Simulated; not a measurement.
# Relaxation around Ge on the Al site in AlAs

Ge on the Al site in AlAs, a crystal with space group F4̄3m: charge state −1, in a supercell of 54 atoms. The atoms were relaxed with PBE.

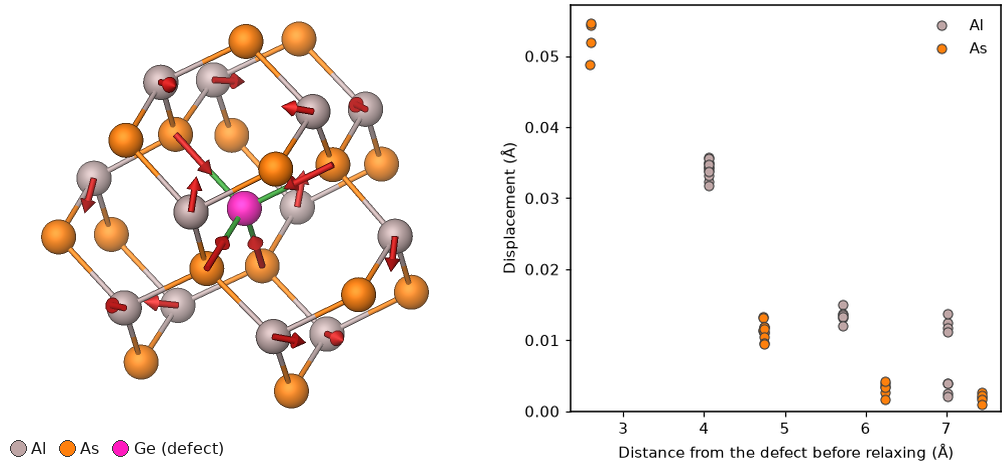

Left: the surroundings of the defect before relaxing, with arrows 27 times as long as the displacements. Right: how far each other atom moves.

The nearest neighbours of the Ge atom are four As. Their distance from it shrinks from 2.60 to 2.54 Å on average. The largest displacement of another atom is 0.05 Å; beyond 6.1 Å, half the shortest distance between a defect and its periodic image, no atom moves by more than 0.02 Å.

Measured cost: 1.9 min on 4 threads of Arm Neoverse V1, shared host (relaxation of atoms, from a saved state, PBE, spin-polarised, Al26GeAs27, 54 atoms, charge -1, k-mesh 1×1×1, cutoff 420 eV). The earlier runs whose files it reads are not counted.
